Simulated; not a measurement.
# NaF: thermal expansion from first principles

Villiaumite (NaF, space group Fm3̄m, No. 225); a = 4.594 Å. Computed with r²SCAN phonons from the program in the quasi-harmonic approximation.

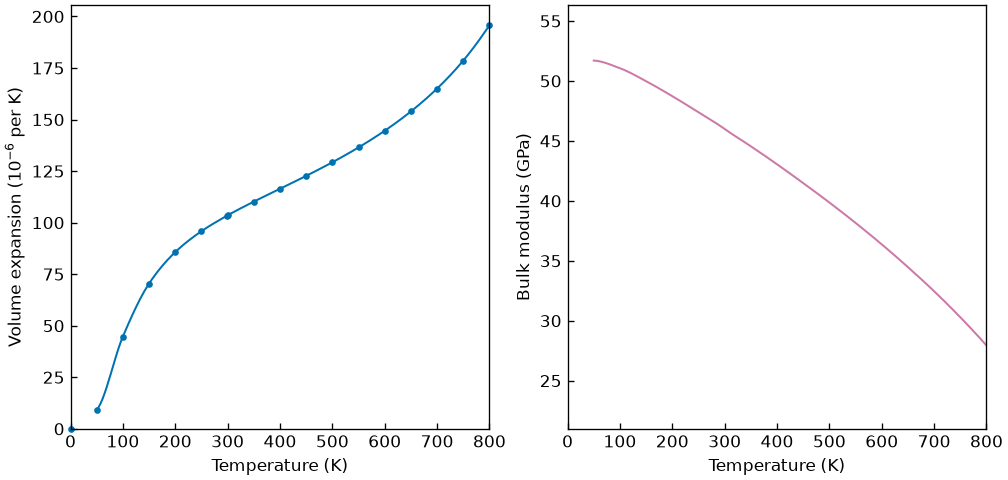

At 300 K the volume grows by 103.6 × 10⁻⁶ per kelvin, which is 34.5 × 10⁻⁶ for a length. The bulk modulus falls from 52 GPa near 0 K to 28 GPa at 800 K. The quasi-harmonic approximation behind this lets the phonons depend on the volume and on nothing else, which fails near melting.

Cost of the run (DFPT phonons and thermal expansion, r2SCAN, NaF, 2 atoms, k-mesh 8×8×8, cutoff 580 eV, q-mesh 4×4×4): 51 min of wall time on 4 threads of Arm Neoverse V1, shared host.
